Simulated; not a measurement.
# GdScGe: which moments are parallel?

GdScGe (space group I4/mmm, No. 139). Collinear spins, PBEsol+U. Red arrows stand for moments up, blue ones for moments down; the arrows' direction in space is only a way to draw them. Other atoms are drawn small. Thin lines mark a cell that repeats in the calculation.

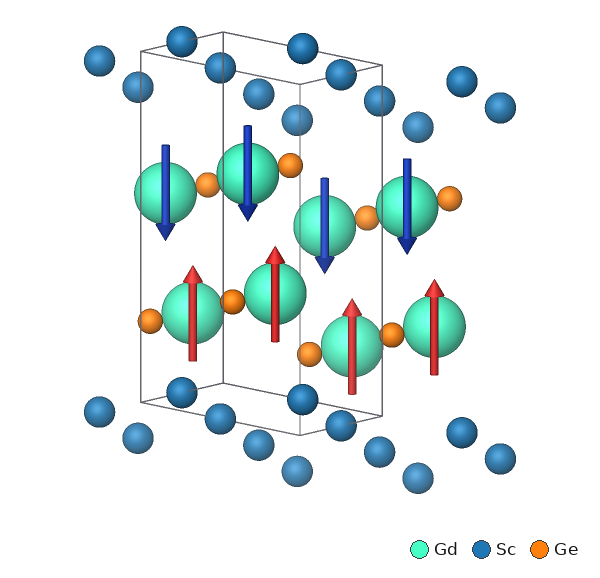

The Gd atoms carry 7.13 μB each, as the program attributes them to the atoms. Counted once each, as many moments point up as down, so the order is antiferromagnetic; the picture shows some atoms more than once. Seen from any one Gd atom, all four Gd at 3.76 Å are antiparallel; all four Gd at 4.25 Å are parallel; the one Gd at 5.58 Å is antiparallel. One run doesn't tell whether another order has a lower energy.

Run time: 3.1 min on 4 threads of Arm Neoverse V2, shared host (SCF, PBEsol+U, spin-polarised, GdScGe, 6 atoms, k-mesh 14×14×14, cutoff 420 eV).
